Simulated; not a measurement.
# Vibrational spectrum of crystalline Ca

Calcium (Ca, space group Fm3̄m, No. 225); a = 5.452 Å. The plot shows phonons computed with PBEsol from force constants that density-functional perturbation theory gave on 4 × 4 × 4 wavevectors (a plane-wave cutoff of 925 eV and 16 × 16 × 16 k-points), at the computed lattice constants. The density of states is smoothed a little.

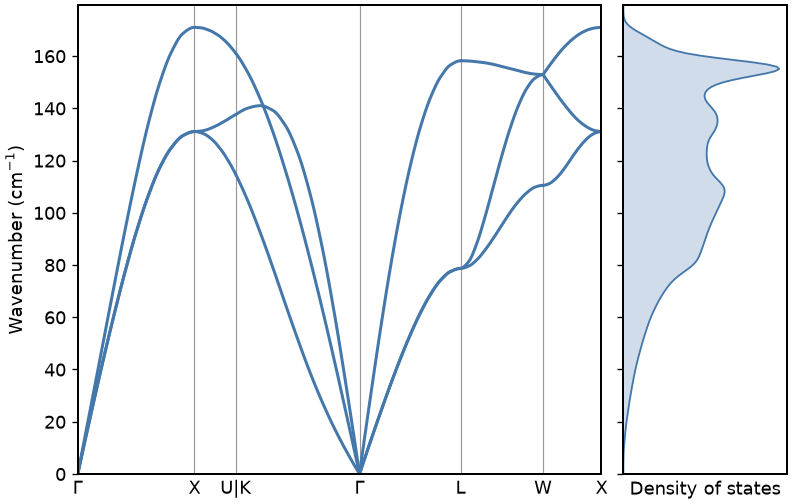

Half of the modes lie below 116 cm⁻¹, and the density of states is highest near 155 cm⁻¹. The slopes of the acoustic branches next to Γ give speeds of sound towards X of 3.3 km/s for the two transverse waves and 3.8 km/s for the longitudinal one. Along Γ–X, for example, the two lowest branches coincide: they are the transverse acoustic pair, which reaches 131 cm⁻¹ at X. At 300 K the thermal energy kT corresponds to 209 cm⁻¹; the harmonic heat capacity then reaches 97 % of the classical 3R per mole of atoms.

| point | frequencies (cm⁻¹) |
| --- | --- |
| Γ | 0.0 (3×) |
| X | 131 (2×), 171 |
| U, K | 115, 138, 161 |
| L | 78.7 (2×), 158 |
| W | 110, 153 (2×) |

Measured cost: 6.4 min on 4 threads of Arm Neoverse V2, shared host (DFPT phonons, PBEsol, Ca, 1 atom, k-mesh 16×16×16, cutoff 925.2 eV, q-mesh 4×4×4).
